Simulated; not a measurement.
# The (001) face of As (6-atom slab): surface electronic structure, part 2 of 2

Aim: the bands that angle-resolved photoemission would see on the (001) face of As (6-atom slab), and the vacuum level.

DFT, PBE, plane-wave PAW, default files, scalar-relativistic.

So far, work function, upper face (eV): step 3 (relaxation) 4.30.

### 4. Bands by layer

This is the main run. States are solved along the surface zone's path and weighed by where they lie along the normal, since photoemission sees the top layers.

File input.yaml:

```yaml
crystal:
  lattice:
    - [3.7615937974, 0.0, 0.0]
    - [-1.8807968987, 3.2576357872, 0.0]
    - [0.0, 0.0, 24.279130059]
  atoms:
    - { symbol: As, position: [0.6666666667, 0.3333333333, 0.6799187787] }
    - { symbol: As, position: [0.0, 0.0, 0.6253791749] }
    - { symbol: As, position: [0.3333333333, 0.6666666667, 0.525762992] }
    - { symbol: As, position: [0.6666666667, 0.3333333333, 0.474237008] }
    - { symbol: As, position: [0.0, 0.0, 0.3746208251] }
    - { symbol: As, position: [0.3333333333, 0.6666666667, 0.3200812213] }
kpoints:
  mp_grid: { grid: [12, 12, 1] }
scf:
  occupations: { method: fermi_dirac, width: 0.05 }
  n_extra_bands: 10
hamiltonian:
  xc: pbe
  pseudopotentials: { kind: paw }
output:
  forces: true
  write_potential: true
  volumetric_format: []
  efg: { contact_densities: true }
  dos:
    projected: true
    de: 0.05
    e_range: [-30, 12]
    method: { smearing: { sigma: 0.15, scheme: gaussian } }
  eigenstates:
    kpoints:
      - [0.33333333, 0.33333333, 0.0]
      - [0.31666667, 0.31666667, 0.0]
      - [0.3, 0.3, 0.0]
      - [0.28333333, 0.28333333, 0.0]
      - [0.26666667, 0.26666667, 0.0]
      - [0.25, 0.25, 0.0]
      # [... 40 more points ...]
      - [0.36666667, 0.26666667, 0.0]
      - [0.35, 0.3, 0.0]
    e_range: [-8.0, 4.0]
    unfold:
      supercell_matrix: [[1, 0, 0], [0, 1, 0], [0, 0, 1]]
      layers:
        axis: 3
        edges: [0.155331, 0.424429, 0.424529, 0.575471, 0.575571, 0.844668]
```

Launch:

```console
$ dft run input.yaml --threads 4 --pin off --max-ram 8192MiB --backend cpu --events-out ev --progress --plain --runs-dir out
```

Numbers of over 12 decimals in the logs are rounded to 6 here.

What it wrote:

```text
[...]
Crystal: 6 atoms, lattice volume = 297.514 Å³
Basis set: ecut = 420 eV, 5841 PW (Γ), exchange–correlation on 54×54×360 points (8 copies of the dense FFT grid, shifted against one another)
Bands: 55, of which v1, the nominal top of the filled ones, is band 45 counted from 1 (44 counted from 0)
Symmetry: 12 space group operations
[...]
k-points: 19 of 144
[...]
SCF iter   1: F=—  HF=-29136.707324 eV  |F-HF|=—  |Δ(HF+E_count)|=         —  Δρ=1.27e-3  dr2=1.41e-2  ethr=1.77e-3  ⟨swp⟩=7.3  Hψ=4146  notcnv=0  defer=9
[...]
SCF iter   6: F=-29136.706583 eV  HF=-29136.706583 eV  |F-HF|=2.80e-8  |Δ(HF+E_count)|=   2.05e-6  Δρ=4.04e-6  dr2=7.34e-8  ethr=1.11e-10  ⟨swp⟩=14.7  Hψ=7665  notcnv=0
SCF 1 converged in 6 iterations: F = -29136.706583 eV  dr2 = 7.34e-8
[...]
WARN: The input density's exchange-correlation potential varies sharply where the density is thin. Do not read a vacuum level from v_tot or v_xc, or from such a field of the output density. On a cell that repeats whose density bears no net charge and no dipole along the vacuum's axis use v_es (v_loc + v_h of the components); under efield.dipole_correction with no amplitude use v_es + v_field, which holds any external [...]
SCF converged after 6 iterations
Free energy (F): -29136.706583 eV
[...]
Internal energy: -29136.696662 eV  (E = F + TS)
E sigma→0 (E₀):  -29136.701623 eV
Entropy (-TS):   -0.009921 eV (-1.653 meV/atom)
Fermi energy:    2.289025 eV
[...]
--- Forces (eV/Å), atoms counted from 1 ---
  atom   1  As    -0.00000000     0.00000000     0.00156761
  atom   2  As    -0.00000000    -0.00000000    -0.00113384
  atom   3  As    -0.00000000     0.00000000     0.55193601
  atom   4  As    -0.00000000    -0.00000000    -0.55193601
  atom   5  As     0.00000000     0.00000000     0.00113384
  atom   6  As     0.00000000    -0.00000000    -0.00156761
  max |Σ_I F_I| component: 1.26e-16 eV/Å
[...]
atom   1  As V_zz =   -10.221056   η = 0.0000   by run symmetry: allowed
            electrostatic potential = -4506.668349 V   contact ρ = 235521.461148 e/Å³
  atom   2  As V_zz =    -7.185106   η = 0.0000   by run symmetry: allowed
            electrostatic potential = -4506.524003 V   contact ρ = 235523.162378 e/Å³
  atom   3  As V_zz =    -6.420966   η = 0.0000   by run symmetry: allowed
            electrostatic potential = -4506.495521 V   contact ρ = 235522.679610 e/Å³
  atom   4  As V_zz =    -6.420966   η = 0.0000   by run symmetry: allowed
            electrostatic potential = -4506.495521 V   contact ρ = 235522.679610 e/Å³
  atom   5  As V_zz =    -7.185106   η = 0.0000   by run symmetry: allowed
            electrostatic potential = -4506.524003 V   contact ρ = 235523.162378 e/Å³
  atom   6  As V_zz =   -10.221056   η = 0.0000   by run symmetry: allowed
            electrostatic potential = -4506.668349 V   contact ρ = 235521.461148 e/Å³
--- Band table (eV; the first three rows and the last of 19) ---
  k-point 0: bands = [... 41 lower, 0.6776, 0.6776, 0.9941, 1.9862, 2.0241, 3.5315, 3.5315, 3.6983, ... 6 higher]
  k-point 1: bands = [... 41 lower, 0.4804, 0.5571, 1.4749, 2.4038, 2.6371, 3.2384, 3.6117, 3.7248, ... 6 higher]
  k-point 2: bands = [... 41 lower, 0.2397, 0.3740, 1.2818, 1.9041, 2.8191, 3.6970, 4.0009, 4.1059, ... 6 higher]
  k-point 18: bands = [... 41 lower, -1.2270, -0.4344, -0.3467, -0.3467, 3.5488, 3.5488, 3.7931, 5.2440, ... 6 higher]
```

It took 6.5 s on 4 threads of INTEL XEON PLATINUM 8581C at 2.10GHz (Emerald Rapids), shared host; peak memory 1 GiB; 24 s of CPU time.

This step gave:

* share of occupied states in no projected shell: 0.0074 of the occupied states in the window
* DOS at the Fermi level: 1.105 states/eV/cell

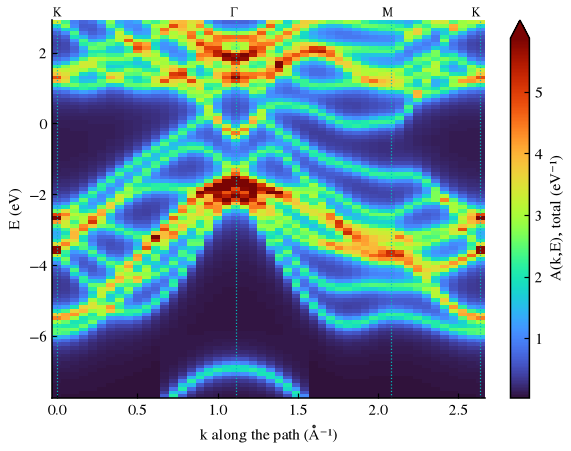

A(k,E), total over k along the path and E. Zero: Fermi level.

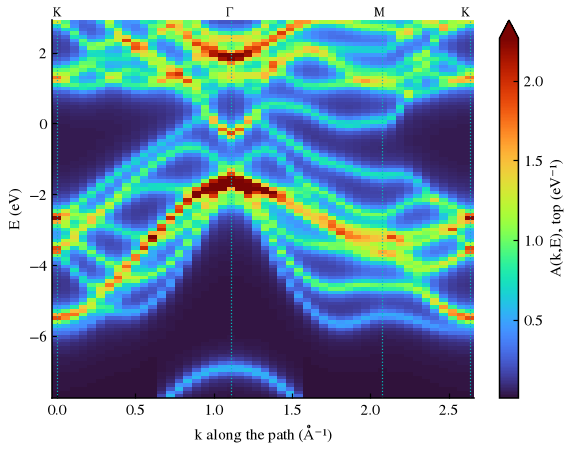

A(k,E), top over k along the path and E. Zero: Fermi level.

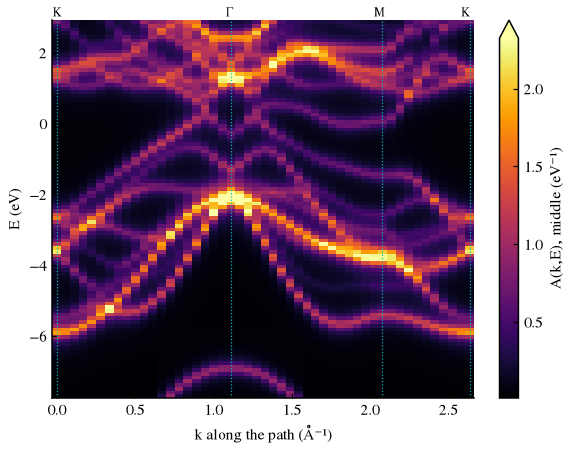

A(k,E), middle over k along the path and E. Zero: Fermi level.

Peaks of A(k,E) at the labelled points: for each region the eleven nearest the zero at most, each over 6 % of that point's highest, and the highest may be left out; weight and spread sum the levels within three half widths or 0.3 eV, so near peaks share levels. Peaks of the spectral function, the first 40 of 66 rows:

```csv
point,weight on,E (eV),A (1/eV),weight near the peak,rms spread of levels (eV)
K,total,-5.88,2.674,3,0.194
K,total,-5.48,4.555,3,0.194
K,total,-3.56,6.248,3,0.035
K,total,-2.66,6.137,3,0.041
K,total,1.28,4.888,3,0.115
K,top,-5.48,1.929,0.954,0.101
K,top,-3.56,1.981,0.95,0.037
K,top,-2.66,2.236,1.103,0.042
K,top,1.26,1.779,0.992,0.103
K,middle,-5.88,1.929,1.091,0.163
K,middle,-5.5,0.703,1.091,0.163
K,middle,-3.58,2.321,1.098,0.027
K,middle,-2.66,1.663,0.792,0.036
K,middle,1.28,1.352,1.015,0.122
K,middle,1.48,1.461,1.015,0.122
Γ,total,-6.9,2.136,1,0
Γ,total,-2.04,6.19,7,0.241
Γ,total,-1.62,9.482,7,0.241
Γ,total,-0.28,4.474,2,0.019
Γ,total,1.26,5.845,3,0.079
Γ,total,1.86,6.031,3,0.079
Γ,total,2.4,4.832,2,0
Γ,top,-6.9,0.596,0.278,0
Γ,top,-2.2,0.985,0.361,0.069
Γ,top,-1.62,4.272,2.285,0.129
Γ,top,-0.28,1.9,0.863,0.019
Γ,top,1.28,1.419,0.97,0.199
Γ,top,1.88,2.544,1.244,0.069
Γ,top,2.4,1.502,0.599,0
Γ,middle,-6.9,0.944,0.443,0
Γ,middle,-2.04,4.402,2.39,0.119
Γ,middle,-1.3,1.147,0.533,0.133
Γ,middle,-0.28,0.67,0.273,0.017
Γ,middle,1.26,3.024,1.602,0.076
Γ,middle,1.7,1.522,0.974,0.169
Γ,middle,2.4,1.818,0.802,0
M,total,-3.66,5.454,4,0.209
M,total,-3.26,3.61,4,0.263
M,total,-3.06,3.363,2,0.118
M,total,-2.58,2.612,1,0
```

The DOS has structure finer than the step of the table below, so its rows give means over 1 eV, whole bins alone (the curve runs from -16.6 to 3.48 eV). Peaks (eV: height): total -9.3: 3.80, -4.6: 4.40, -3.2: 5.96, -2.1: 4.72, 1.1: 6.66, 1.5: 6.02, 3.1: 6.90; As 4p -4.6: 4.09, -3.2: 5.60, -2.1: 4.23, 1.1: 5.69, 1.5: 5.12, 2.1: 4.39, 3.1: 5.97; As 4s -13.7: 1.79, -13.2: 1.89, -12.5: 2.47, -12.1: 3.10, -9.9: 2.57, -9.3: 2.91, -8.5: 1.29.

The DOS by E, zero at the Fermi level; means over each step; values in states/eV/cell:

```
E (eV)  total   As 4p   As 4s
   -16      0       0       0
   -15  0.171  0.0174   0.153
   -14   1.40   0.241    1.15
   -13   2.21   0.438    1.77
   -12   2.10   0.375    1.72
   -11  0.928   0.211   0.714
   -10   2.32   0.485    1.82
    -9   1.91   0.406    1.50
    -8  0.736   0.148   0.586
    -7  0.238  0.0373   0.200
    -6  0.896   0.846  0.0438
    -5   2.75    2.60   0.127
    -4   3.84    3.60   0.206
    -3   4.99    4.65   0.284
    -2   3.59    3.23   0.310
    -1   1.60    1.34   0.231
     0  0.914   0.724   0.151
     1   4.10    3.47   0.369
     2   4.60    3.91   0.257
```

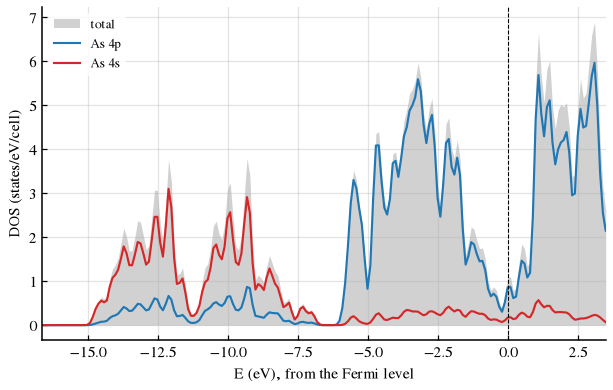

DOS against E.

Sums over each group's atoms; a table of it gives point samples, which can step over narrow peaks. The DOS of the group by E, zero at the Fermi level; 7 of 10 lines; values in states/eV:

```csv
E (eV),other layers: As 4p,layer 1: As 4p,layer 3: As 4p,middle: As 4p,layer 2: As 4p,other layers: As 4s,layer 1: As 4s
-16,0,0,0,0,0,0,0
-14,0.0675,0.0306,0.0489,0.0489,0.0369,0.401,0.192
-12,0.162,0.0850,0.0734,0.0734,0.0775,0.798,0.368
-10,0.225,0.102,0.0895,0.0895,0.123,0.893,0.468
-8,0.0352,0.0181,0.0201,0.0201,0.0171,0.154,0.0741
-6,0.0255,0.00801,0.0807,0.0807,0.0175,4.5e-4,3.5e-4
-4,1.06,0.490,0.704,0.704,0.566,0.0519,0.0285
-2,1.32,0.729,0.477,0.477,0.592,0.119,0.0711
0,0.249,0.198,0.154,0.154,0.0508,0.0526,0.00673
2,1.41,0.703,0.731,0.731,0.704,0.0929,0.0492
```

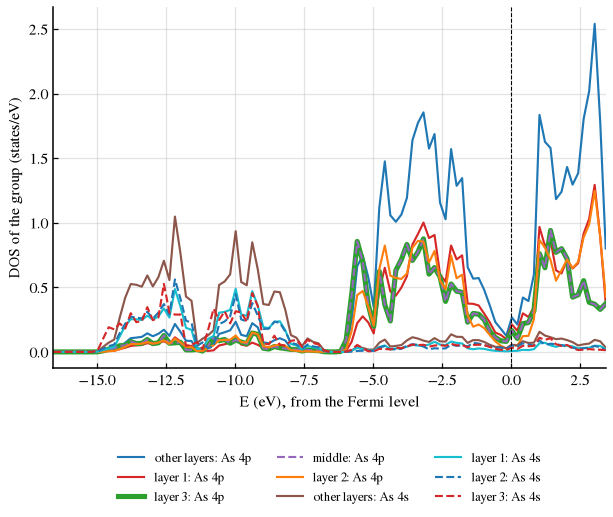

DOS of the group against E.

This run's widths, added to any smearing of the DOS itself: Gaussian 0.15 eV, Lorentzian 0.1 eV plus 0.08 an eV of depth. Intensity against binding energy, zero at the Fermi level; values in % of the maximum within 13 eV:

| binding energy (eV) | 21.2 eV | 60 eV | 100 eV | 1486.7 eV | 5950 eV |
| --- | --- | --- | --- | --- | --- |
| 0.0 | 9.82 | 12.6 | 12.7 | 11.9 | 12.1 |
| 2.5 | 75.9 | 79.5 | 79.5 | 78.1 | 69.2 |
| 5.0 | 45.9 | 45.8 | 46.2 | 46.7 | 40.7 |
| 7.5 | 4.11 | 24.3 | 25.1 | 18.9 | 29.5 |
| 10.0 | 9.03 | 81.2 | 83.6 | 61.0 | 98.7 |
| 12.5 | - | 78.2 | 80.8 | 59.0 | 96.5 |
| 15.0 | - | 17.6 | 18.4 | 13.7 | 22.5 |

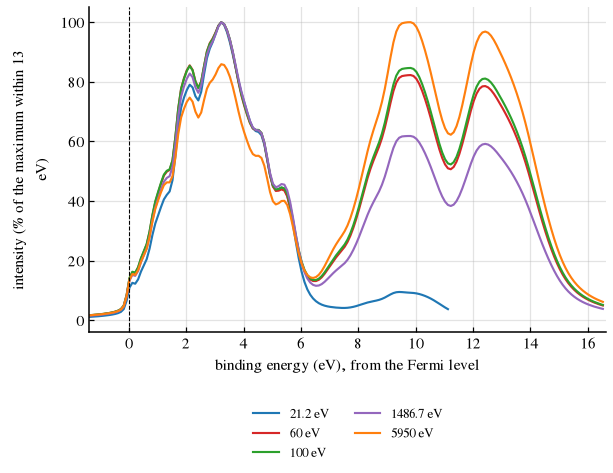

Intensity, plotted against binding energy.

Maxima picked by a test of local sharpness, so broad peaks and shoulders can be missing; peaks within 0.45 eV of a curve's cut are left out. Valence peaks, by row:

```csv
photon energy (eV),binding energy (eV),height (% of the maximum within 13 eV),main shell,its share (%)
21.2,5.35,44.55,As 4p,99.97
21.2,3.25,100,As 4p,99.97
21.2,2.15,79.19,As 4p,99.95
21.2,0.1,12.61,As 4p,99.91
60,12.4,78.59,As 4s,91.37
60,9.8,82.25,As 4s,90.19
60,5.35,43.92,As 4p,83.27
60,3.25,100,As 4p,85.94
60,2.15,85.57,As 4p,80.45
60,0.1,16.15,As 4p,67.65
100,12.4,81.1,As 4s,91.65
100,9.8,84.64,As 4s,90.44
100,5.35,44.61,As 4p,82.93
100,3.25,100,As 4p,85.44
100,2.15,85.4,As 4p,79.81
100,0.1,16.32,As 4p,66.37
1487,12.4,59.16,As 4s,87.85
1487,9.8,61.81,As 4s,85.98
1487,5.35,45.78,As 4p,88.33
1487,3.25,100,As 4p,89.81
1487,2.15,82.87,As 4p,85.6
1487,0.1,15.3,As 4p,74.04
5950,12.4,96.84,As 4s,94.37
5950,9.8,100,As 4s,93.42
5950,5.4,40.18,As 4p,76.14
5950,3.25,86.01,As 4p,79.17
5950,2.15,74.72,As 4p,71.93
5950,0.1,15.58,As 4p,55.1
```

From the Fermi level. Table of planar mean, electrostatic potential by z:

| z (Å) | planar mean, electrostatic potential (eV) |
| --- | --- |
| 0.0 | 4.30 |
| 2.5 | 4.30 |
| 5.0 | 4.27 |
| 7.5 | -2.20 |
| 10.0 | 0.467 |
| 12.5 | -4.29 |
| 15.0 | -2.20 |
| 17.5 | 1.70 |
| 20.0 | 4.29 |
| 22.5 | 4.30 |

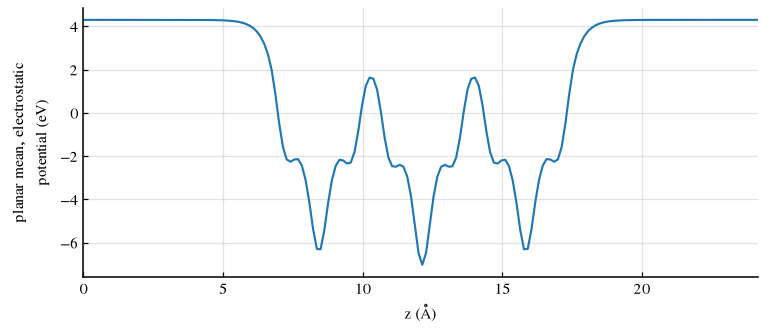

Planar mean, electrostatic potential against z.

Shapes are the site's partial DOS without matrix elements, which overweights lines from ligand s bands. The intensity by emission energy less the core level's binding energy, zero at the Fermi level; read off at these points; values in % of the unpolarised maximum:

```csv
emission energy less the core level's binding energy (eV),As K-beta valence,"As K-beta valence, E along x","As K-beta valence, E along y","As K-beta valence, E along z",As L3-N1
-16.0,3.89,3.92,3.92,3.80,16.7
-15.0,5.75,5.82,5.82,5.61,33.9
-14.0,8.53,8.80,8.80,8.00,65.9
-13.0,11.2,12.0,12.0,9.45,92.5
-12.0,12.6,14.1,14.1,9.61,94.0
-11.0,13.8,15.6,15.6,10.3,84.4
-10.0,15.9,17.1,17.1,13.4,99.4
-9.0,17.0,17.0,17.0,17.1,86.1
-8.0,18.8,18.3,18.3,19.6,53.4
-7.0,25.6,25.6,25.6,25.7,28.9
-6.0,43.6,44.4,44.4,42.0,17.2
-5.0,69.2,70.6,70.6,66.3,16.3
-4.0,91.7,92.1,92.1,90.8,19.0
-3.4,99.3,97.2,97.2,104,21.4
-3.2,100.0,96.6,96.6,107,21.7
-3.0,99.5,94.6,94.6,109,21.9
-2.4,92.2,82.3,82.3,112,22.4
-2.0,83.6,70.9,70.9,109,22.4
-1.0,55.2,42.6,42.6,80.3,17.4
0.0,30.4,23.4,23.4,44.0,8.32
1.0,16.3,13.2,13.2,22.4,3.56
```

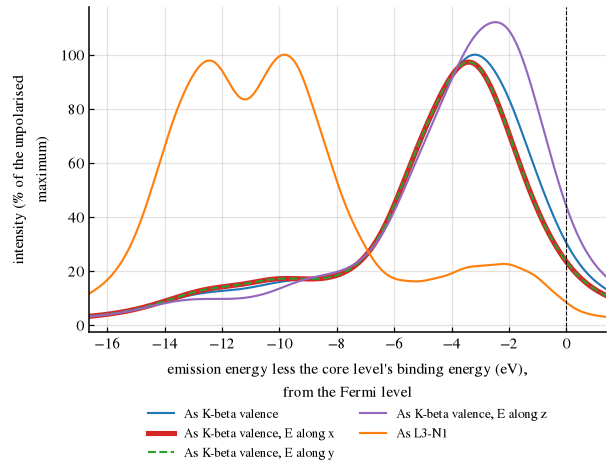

Intensity, plotted against emission energy less the core level's binding energy.

Recipe: projected DOS times atomic cross section and asymmetry factor (unpolarised light, 54.7° from the beam), occupied states only, Fermi edge at 77 K, a Lorentzian width of 0.1 eV growing by 0.08 eV per eV of binding energy, and a resolution of 0.15 eV. Each atom is damped by exp[−depth/(λ cos θ)], θ = 0° from the normal, λ from the universal curve. Curves are cut 10 eV under the photon energy, above any shell that the free atom's threshold puts out of reach, or at the lower edge of the window: 11.2 eV at 21.2 eV, 16.6 eV at 60 eV, 16.6 eV at 100 eV, 16.6 eV at 1486.7 eV and 16.6 eV at 5950 eV. Matrix elements of the solid and inelastic losses aren't modelled, nor non-dipole terms, which matter above 3 keV.

How the area divides among the shells (%):

```csv
shell,21.2 eV,60 eV,100 eV,1486.7 eV,5950 eV
As 4s,0.2,59.2,60.1,49.9,69.8
As 4p,99.8,40.8,39.9,50.1,30.2
```

Cross sections used, in Mb an electron:

| shell | 21.2 eV | 60 eV | 100 eV | 1486.7 eV | 5950 eV |
| --- | --- | --- | --- | --- | --- |
| As 4s | 0.0061 | 0.085 | 0.057 | 9.1e-4 | 5.4e-5 |
| As 4p | 1.3 | 0.033 | 0.021 | 5.2e-4 | 1.3e-5 |

Regions along c: top from 14.0 to 20.5 Å, middle from 10.3 to 14.0 Å.

States with weight above 0.08 nearest the zero at K of the zone, within the window kept, -7.9 to 2.9 eV (levels that the program groups as degenerate share a row):

```csv
E (eV),"weight, total","weight, top","weight, middle"
-5.89,1.00,0.06,0.88
-5.47,2.00,0.89,0.21
-3.59,2.00,0.54,0.93
-3.52,1.00,0.41,0.17
-2.72,1.00,0.41,0.17
-2.64,2.00,0.69,0.62
1.26,2.00,0.77,0.47
1.50,1.00,0.23,0.55
```

States with weight above 0.08 nearest the zero at Γ of the zone, within the window kept, -7.9 to 2.9 eV (levels that the program groups as degenerate share a row):

```
E (eV)  weight, total  weight, top  weight, middle
 -2.03           2.00         0.05            1.90
 -1.64           2.00         0.98            0.03
 -1.61           2.00         0.96            0.08
 -1.29           1.00         0.29            0.42
 -0.30           1.00         0.46            0.07
 -0.27           1.00         0.40            0.20
  1.24           2.00         0.43            1.14
  1.41           1.00         0.27            0.46
  1.72           1.00         0.27            0.46
  1.89           2.00         0.97            0.05
```

States with weight above 0.08 nearest the zero at M of the zone, within the window kept, -7.9 to 2.9 eV (levels that the program groups as degenerate share a row):

```
E (eV)  weight, total  weight, top  weight, middle
 -3.27           1.00         0.49            0.01
 -3.04           1.00         0.38            0.24
 -2.58           1.00         0.40            0.21
 -1.47           1.00         0.34            0.32
  0.07           1.00         0.33            0.33
  1.04           1.00         0.31            0.37
  1.23           1.00         0.43            0.15
  1.46           1.00         0.23            0.54
  2.06           1.00         0.26            0.47
  2.71           1.00         0.45            0.10
```

The largest force component on a free atom is 0.002 eV/Å, so the atoms are at rest for these settings too. At the Fermi level the DOS is 1.11 states/eV a cell, and on the broadened curves As 4p holds 79 % of the total there.

### 5. What came out

| Quantity | Value |
| --- | --- |
| work function | 4.30 eV |
| states held at the top | -1.61 eV at Γ (48 % on each face); -1.64 eV at Γ (49 % on each face); 1.89 eV at Γ (49 % on each face) |

The Fermi level of the (001) face of As (6-atom slab) lies 4.30 eV below the vacuum. 3 levels of weight over 0.3 between −3.0 and 3.0 eV at the labelled points keep to the outer layers (over 36 % in the top region, under 6 % in the middle), as surface states do (in so thin a slab a quantum-well level with a node in the middle can look the same); of these the nearest to the zero is at -1.61 eV (Γ). At 21.2 eV the valence spectrum has its highest listed peaks within 10.8 eV at 2.1 eV (As 4p), 3.2 eV (As 4p) and 5.3 eV (As 4p). At 1486.7 eV the valence spectrum has its highest listed peaks within 16.2 eV at 2.1 eV (As 4p), 3.2 eV (As 4p), 5.3 eV (As 4p), 9.8 eV (As 4s) and 12.4 eV (As 4s). The shell named is the one with most of the intensity, cross sections included, not always the one with most states there. In the main run, from 1486.7 eV towards hard X-rays the As 4s share grows by 20 points, as its cross section falls more slowly with photon energy than those of the shells it gains on. Small or evenly spaced maxima in the DOS and spectra can be ripples of the k-mesh or the slab's few quantum-well levels. The slab's own atoms span 8.7 Å, so bulk bands appear as a few quantum-well levels, and states of the two faces can mix.

[Logs are printed without paths, hosts, clocks, repeated set-up lines and the standing remarks that a program may print on its own settings, such as how far it seeks lower states.]

[Hosts, paths, dates, database ids (printed as entryN), source tags and the programs' standing remarks are cut or masked in the printed files.]

[Maps of the electrostatic potential energy from the program leave out the sawtooth potential of an applied field or a dipole correction, so their vacuum need not be flat; work functions include it.]
